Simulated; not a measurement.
# Valence photoemission of BN: which shell makes which peak

BN, hexagonal, space group P6₃mc (No. 186), a = 2.536 Å and c = 4.199 Å. A PBEsol calculation by the program (a plane-wave cutoff of 420 eV and 12 × 12 × 6 k-points); the density of states was taken on 24 × 24 × 10 k-points. Each shell's density of states is weighted with its atomic cross section and its angular factor (unpolarised light, analyser at 45°) and broadened (Gaussian of 0.3 eV, Lorentzian of 0.1 eV growing by 0.05 eV per eV of depth).

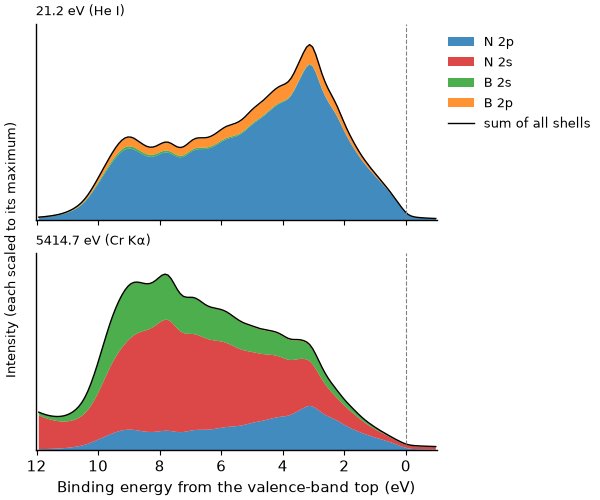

At 21.2 eV the plotted intensity is mostly N 2p (88 %) with B 2p (11 %). At 5414.7 eV the plotted intensity is a mix of N 2s (57 %), B 2s (23 %) and N 2p (20 %). The share of N 2s grows the most on going to the higher photon energy. Between 21.2 and 5414.7 eV the cross section per electron falls by a factor of 1.7 × 10⁷ for N 2p and of 290000 for B 2s. Another strong line lies outside the plot: N 2s at 15.2 eV (with 5414.7 eV photons).

Kohn–Sham levels stand in for ionisation energies here, which is an approximation.

Run time: 7 s on 2 threads of Arm Neoverse V2, shared host (SCF, bands and DOS, PBEsol, BN, 4 atoms, k-mesh 12×12×6, cutoff 420 eV, dense mesh 24×24×10).
